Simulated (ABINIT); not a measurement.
# Positron calculation of CsCdF3 (part 1 of 2)

System: CsCdF3 (Pm-3m, 5 atoms in the cell).
Method: Kohn-Sham DFT of a periodic cell, PBEsol, JTH PAW PBE v2.0, no spin polarisation (ABINIT 10.8.3).

The structure derives from a Materials Project entry.

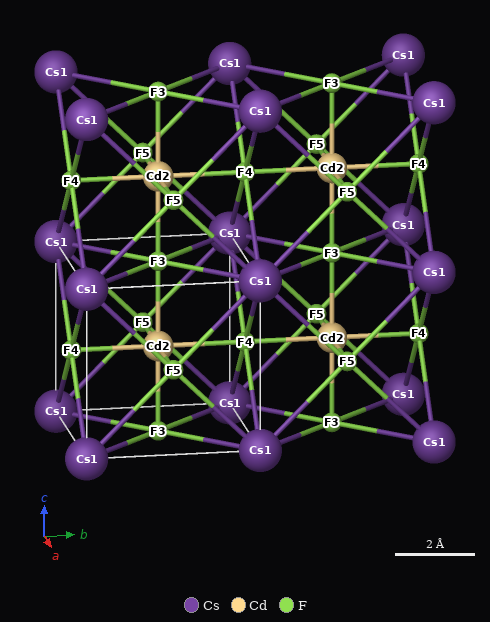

**Figure 1.** The input geometry (ball-and-stick view of the cell of the calculation, repeated 1 × 2 × 2, seen slightly off an axis; atoms are numbered from 1 in the order of the input).

**Key numbers**

```json
{"quantity": "outcome", "value": "converged"}
{"quantity": "space group (tolerance 0.01 Å)", "value": "Pm-3m (221)"}
{"quantity": "electrons treated", "value": "42"}
{"quantity": "free energy", "value": "−3841.0814 eV"}
{"quantity": "positron lifetime (one of the program's estimates)", "value": "183.0 ps"}
{"quantity": "Fermi energy of the self-consistent step", "value": "1.386 eV"}
{"quantity": "gap on the k-point mesh", "value": "3.16 eV"}
{"quantity": "pressure", "value": "−2.27 GPa"}
{"quantity": "largest force (length of the vector)", "value": "under 0.001 eV/Å"}
{"quantity": "hardware", "value": "1 thread of Arm Neoverse V1, 24 GiB of memory available, shared host"}
{"quantity": "wall time", "value": "36 s"}
{"quantity": "peak memory", "value": "0.12 GiB"}
```

Points of doubt noted for this run: cutoff too low for stress; PAW basis incomplete for positron.

**Input**
```
# Datasets
ndtset 2

# Pseudopotentials
pp_dirpath "./"
pseudos "Cs.GGA_PBE-JTH.xml, Cd.GGA_PBE-JTH.xml, F.GGA_PBE-JTH.xml"

# Structure
acell 3*1.0
rprim
     8.4788433582     0.0000000000     0.0000000000
     0.0000000000     8.4788433582     0.0000000000
     0.0000000000     0.0000000000     8.4788433582
ntypat 3
znucl 55 48 9
natom 5
typat 1 2 3 3 3
xred
            0.0            0.0            0.0
            1/2            1/2            1/2
            1/2            1/2            0.0
            1/2            0.0            1/2
            0.0            1/2            1/2

# Plane-wave basis
ecut 19.0
pawecutdg 38.0

# Exchange and correlation
ixc -116133

# SCF cycle
nstep 80

# Output
iomode 3
prteig 0
prtebands 0
prtwf 0

# Dataset 1: electrons
kptopt1 1
ngkpt1 4 4 4
nshiftk1 1
shiftk1 0.0 0.0 0.0
nband1 26
occopt1 3
tsmear1 0.00183747
tolvrs1 1.0e-10
prtden1 1

# Dataset 2: positron in the electrons' density
positron2 1
ixcpositron2 1
getden2 1
kptopt2 0
nkpt2 1
kpt2 0.0 0.0 0.0
nband2 1
occopt2 2
occ2 1.0
posocc2 1.0
toldfe2 1.0e-9
optforces2 0
optstress2 0
prtden2 0
```

Launched with:
```bash
abinit run.abi > log 2>&1
```

**Output**
```
.Version 10.8.3 of ABINIT
 DATASET    1 : space group Pm -3 m (#221); Bravais cP (primitive cubic)
================================================================================
 Values of the parameters that define the memory need for DATASET  1.
     intxc =       0    ionmov =       0      iscf =      17    lmnmax =      18
     lnmax =       6     mgfft =      36  mpssoang =       3    mqgrid =    3001
     natom =       5  nloc_mem =       2    nspden =       1   nspinor =       1
    nsppol =       1      nsym =      48    n1xccc =       1    ntypat =       3
    occopt =       3   xclevel =       2
       mpw =        2430          nfft =       46656          nkpt =          10
 PAW method is used; the additional fine FFT grid is defined by:
   mgfftf=        48    nfftf =    110592
================================================================================
================================================================================

 DATASET    2 : space group Pm -3 m (#221); Bravais cP (primitive cubic)
================================================================================
 Values of the parameters that define the memory need for DATASET  2.
     intxc =       0    ionmov =       0      iscf =      17    lmnmax =      18
     lnmax =       6     mgfft =      36  mpssoang =       3    mqgrid =    3001
     natom =       5  nloc_mem =       2    nspden =       1   nspinor =       1
    nsppol =       1      nsym =      48    n1xccc =       1    ntypat =       3
    occopt =       2   xclevel =       2
       mpw =        1235          nfft =       46656          nkpt =           1
 PAW method is used; the additional fine FFT grid is defined by:
   mgfftf=        48    nfftf =    110592
================================================================================
================================================================================

--------------------------------------------------------------------------------
------------- Echo of variables that govern the present computation ------------
--------------------------------------------------------------------------------
 -outvars: echo values of preprocessed input variables --------
            acell      1.0000000000E+00  1.0000000000E+00  1.0000000000E+00 Bohr
              amu      1.32905430E+02  1.12411000E+02  1.89984032E+01
             ecut      1.90000000E+01 Hartree
           getden1          0
           getden2          1
              ixc     -116133
           jdtset        1    2
           kptopt1          1
           kptopt2          0
         kptrlatt        4    0    0      0    4    0      0    0    4
          kptrlen1     3.39153734E+01
          kptrlen2     3.00000000E+01
            natom           5
            nband1         26
            nband2          1
           ndtset           2
            ngfft          36      36      36
          ngfftdg          48      48      48
             nkpt1         10
             nkpt2          1
            nstep          80
             nsym          48
           ntypat           3
           occopt1          3
           occopt2          2
        optforces1          2
        optforces2          0
        optstress1          1
        optstress2          0
        pawecutdg      3.80000000E+01 Hartree
         positron1          0
         positron2          1
           prtden1          1
           prtden2          0
        prtebands           0
           prteig           0
            prtwf           0
            rprim      8.4788433582E+00  0.0000000000E+00  0.0000000000E+00
                       0.0000000000E+00  8.4788433582E+00  0.0000000000E+00
                       0.0000000000E+00  0.0000000000E+00  8.4788433582E+00
           shiftk1     0.00000000E+00  0.00000000E+00  0.00000000E+00
           shiftk2     5.00000000E-01  5.00000000E-01  5.00000000E-01
          spgroup         221
           toldfe1     0.00000000E+00 Hartree
           toldfe2     1.00000000E-09 Hartree
           tolvrs1     1.00000000E-10
           tolvrs2     0.00000000E+00
           tsmear1     1.83747000E-03 Hartree
           tsmear2     1.00000000E-02 Hartree
            typat      1  2  3  3  3
           useylm           1
           xangst      0.0000000000E+00  0.0000000000E+00  0.0000000000E+00
                       2.2434053385E+00  2.2434053385E+00  2.2434053385E+00
                       2.2434053385E+00  2.2434053385E+00  0.0000000000E+00
                       2.2434053385E+00  0.0000000000E+00  2.2434053385E+00
                       0.0000000000E+00  2.2434053385E+00  2.2434053385E+00
            xcart      0.0000000000E+00  0.0000000000E+00  0.0000000000E+00
                       4.2394216791E+00  4.2394216791E+00  4.2394216791E+00
                       4.2394216791E+00  4.2394216791E+00  0.0000000000E+00
                       4.2394216791E+00  0.0000000000E+00  4.2394216791E+00
                       0.0000000000E+00  4.2394216791E+00  4.2394216791E+00
             xred      0.0000000000E+00  0.0000000000E+00  0.0000000000E+00
                       5.0000000000E-01  5.0000000000E-01  5.0000000000E-01
                       5.0000000000E-01  5.0000000000E-01  0.0000000000E+00
                       5.0000000000E-01  0.0000000000E+00  5.0000000000E-01
                       0.0000000000E+00  5.0000000000E-01  5.0000000000E-01
            znucl       55.00000   48.00000    9.00000

================================================================================

 chkinp: Checking input parameters for consistency, jdtset=   1.

 chkinp: Checking input parameters for consistency, jdtset=   2.

================================================================================
== DATASET  1 ==================================================================

--- !DatasetInfo
iteration_state: {dtset: 1, }
dimensions: {natom: 5, nkpt: 10, mband: 26, nsppol: 1, nspinor: 1, nspden: 1, mpw: 2430, }
cutoff_energies: {ecut:  19.0, pawecutdg:  38.0, }
electrons: {nelect:   4.20000000E+01, charge:   0.00000000E+00, occopt:   3.00000000E+00, tsmear:   1.83747000E-03, }
meta: {optdriver: 0, ionmov: 0, optcell: 0, iscf: 17, paral_kgb: 0, }
...

 Real(R)+Recip(G) space primitive vectors, cartesian coordinates (Bohr,Bohr^-1):
 R(1)=  8.4788434  0.0000000  0.0000000  G(1)=  0.1179406  0.0000000  0.0000000
 R(2)=  0.0000000  8.4788434  0.0000000  G(2)=  0.0000000  0.1179406  0.0000000
 R(3)=  0.0000000  0.0000000  8.4788434  G(3)=  0.0000000  0.0000000  0.1179406
 Unit cell volume ucvol=  6.0955070E+02 bohr^3
 Angles (23,13,12)=  9.00000000E+01  9.00000000E+01  9.00000000E+01 degrees

 Coarse grid specifications (used for wave-functions):

 getcut: wavevector=  0.0000  0.0000  0.0000  ngfft=  36  36  36
         ecut(hartree)=     19.000   => boxcut(ratio)=   2.16383

 Fine grid specifications (used for densities):

 getcut: wavevector=  0.0000  0.0000  0.0000  ngfft=  48  48  48
         ecut(hartree)=     38.000   => boxcut(ratio)=   2.04008

--- Pseudopotential description ------------------------------------------------
- pspini: atom type   1  psp file is ./Cs.GGA_PBE-JTH.xml
 Pseudopotential format is: paw10
 basis_size (lnmax)=  6 (lmn_size= 18), orbitals=   0   0   1   1   2   2
 Spheres core radius: rc_sph= 2.20660278
 Shapefunction is SIN type: shapef(r)=[sin(pi*r/rshp)/(pi*r/rshp)]**2
 Radius for shape functions =  2.00394208
 Compensation charge density is not taken into account in XC energy/potential

- pspini: atom type   2  psp file is ./Cd.GGA_PBE-JTH.xml
 Pseudopotential format is: paw10
 basis_size (lnmax)=  6 (lmn_size= 18), orbitals=   0   0   1   1   2   2
 Spheres core radius: rc_sph= 2.50233826
 Shapefunction is BESSEL type: shapef(r,l)=aa(1,l)*jl(q(1,l)*r)+aa(2,l)*jl(q(2,l)*r)
 Radius for shape functions =  2.31074885
 Compensation charge density is not taken into account in XC energy/potential

- pspini: atom type   3  psp file is ./F.GGA_PBE-JTH.xml
 Pseudopotential format is: paw10
 basis_size (lnmax)=  4 (lmn_size=  8), orbitals=   0   0   1   1
 Spheres core radius: rc_sph= 1.40288605
 Shapefunction is SIN type: shapef(r)=[sin(pi*r/rshp)/(pi*r/rshp)]**2
 Radius for shape functions =  1.20455331
 Compensation charge density is not taken into account in XC energy/potential

   4.02050415E+03                                ecore*ucvol(ha*bohr**3)
--------------------------------------------------------------------------------

================================================================================

--- !BeginCycle
iteration_state: {dtset: 1, }
solver: {iscf: 17, nstep: 80, nline: 4, wfoptalg: 10, }
tolerances: {tolvrs: 1.00E-10, }
...

     iter   Etot(hartree)      deltaE(h)  residm     nres2
 ETOT  1  -141.00915283427    -1.410E+02 4.095E-01 1.123E+01
 ETOT  2  -141.16067943454    -1.515E-01 1.844E-02 4.168E+00
 ETOT  3  -141.15533124331     5.348E-03 8.457E-02 4.012E-01
 ETOT  4  -141.15555833445    -2.271E-04 6.169E-02 1.575E-01
 ETOT  5  -141.15666222449    -1.104E-03 1.376E-02 4.727E-02
 ETOT  6  -141.15702625981    -3.640E-04 4.114E-03 1.397E-03
 ETOT  7  -141.15711844373    -9.218E-05 5.753E-02 1.614E-04
 ETOT  8  -141.15713130387    -1.286E-05 1.007E-02 5.387E-04
 ETOT  9  -141.15713530487    -4.001E-06 1.208E-02 3.879E-06
 ETOT 10  -141.15713629222    -9.874E-07 1.155E-02 2.522E-06
 ETOT 11  -141.15713656251    -2.703E-07 1.008E-02 1.598E-06
 ETOT 12  -141.15713667101    -1.085E-07 1.934E-02 1.674E-07
 ETOT 13  -141.15713670482    -3.382E-08 5.260E-03 1.589E-08
 ETOT 14  -141.15713671755    -1.273E-08 1.538E-02 2.620E-08
 ETOT 15  -141.15713672249    -4.938E-09 3.425E-03 1.563E-09
 ETOT 16  -141.15713672446    -1.968E-09 6.770E-03 1.260E-09
 ETOT 17  -141.15713672524    -7.793E-10 2.380E-03 5.759E-10
 ETOT 18  -141.15713672555    -3.126E-10 3.831E-03 1.528E-11

 At SCF step   18       nres2   =  1.53E-11 < tolvrs=  1.00E-10 =>converged.

 Cartesian components of stress tensor (hartree/bohr^3)
  sigma(1 1)=  7.70792977E-05  sigma(3 2)=  0.00000000E+00
  sigma(2 2)=  7.70792977E-05  sigma(3 1)=  0.00000000E+00
  sigma(3 3)=  7.70792977E-05  sigma(2 1)=  0.00000000E+00

--- !ResultsGS
iteration_state: {dtset: 1, }
comment   : Summary of ground state results
lattice_vectors:
- [  8.4788434,   0.0000000,   0.0000000, ]
- [  0.0000000,   8.4788434,   0.0000000, ]
- [  0.0000000,   0.0000000,   8.4788434, ]
lattice_lengths: [   8.47884,    8.47884,    8.47884, ]
lattice_angles: [ 90.000,  90.000,  90.000, ] # degrees, (23, 13, 12)
lattice_volume:   6.0955070E+02
convergence: {deltae: -3.126E-10, res2:  1.528E-11, residm:  3.831E-03, diffor: null, }
etotal    :  -1.41157137E+02
entropy   :   0.00000000E+00
fermie    :   5.09373728E-02
cartesian_stress_tensor: # hartree/bohr^3
- [  7.70792977E-05,   0.00000000E+00,   0.00000000E+00, ]
- [  0.00000000E+00,   7.70792977E-05,   0.00000000E+00, ]
- [  0.00000000E+00,   0.00000000E+00,   7.70792977E-05, ]
pressure_GPa:  -2.2678E+00
xred      :
- [  0.0000E+00,   0.0000E+00,   0.0000E+00, Cs]
- [  5.0000E-01,   5.0000E-01,   5.0000E-01, Cd]
- [  5.0000E-01,   5.0000E-01,   0.0000E+00,  F]
- [  5.0000E-01,   0.0000E+00,   5.0000E-01,  F]
- [  0.0000E+00,   5.0000E-01,   5.0000E-01,  F]
cartesian_forces: # hartree/bohr
- [ -0.00000000E+00,  -0.00000000E+00,  -0.00000000E+00, ]
- [ -0.00000000E+00,  -0.00000000E+00,  -0.00000000E+00, ]
- [ -0.00000000E+00,  -0.00000000E+00,  -0.00000000E+00, ]
- [ -0.00000000E+00,  -0.00000000E+00,  -0.00000000E+00, ]
- [ -0.00000000E+00,  -0.00000000E+00,  -0.00000000E+00, ]
force_length_stats: {min:   0.00000000E+00, max:   0.00000000E+00, mean:   0.00000000E+00, }
...

 Integrated electronic density in atomic spheres:
 ------------------------------------------------
 Atom  Sphere_radius  Integrated_density
    1        2.20660          5.38811248
    2        2.50234         10.32488762
    3        1.40289          5.63392687
    4        1.40289          5.63392687
    5        1.40289          5.63392687

================================================================================

 ----iterations are completed or convergence reached----

 Mean square residual over all n,k,spin=   23.433E-06; max=  38.312E-04
 reduced coordinates (array xred) for    5 atoms
       0.000000000000      0.000000000000      0.000000000000
       0.500000000000      0.500000000000      0.500000000000
       0.500000000000      0.500000000000      0.000000000000
       0.500000000000      0.000000000000      0.500000000000
       0.000000000000      0.500000000000      0.500000000000
 rms dE/dt=  0.0000E+00; max dE/dt=  0.0000E+00; dE/dt below (all hartree)
    1       0.000000000000      0.000000000000      0.000000000000
    2       0.000000000000      0.000000000000      0.000000000000
    3       0.000000000000      0.000000000000      0.000000000000
    4       0.000000000000      0.000000000000      0.000000000000
    5       0.000000000000      0.000000000000      0.000000000000

 cartesian coordinates (angstrom) at end:
    1      0.00000000000000     0.00000000000000     0.00000000000000
    2      2.24340533846590     2.24340533846590     2.24340533846590
    3      2.24340533846590     2.24340533846590     0.00000000000000
    4      2.24340533846590     0.00000000000000     2.24340533846590
    5      0.00000000000000     2.24340533846590     2.24340533846590
```
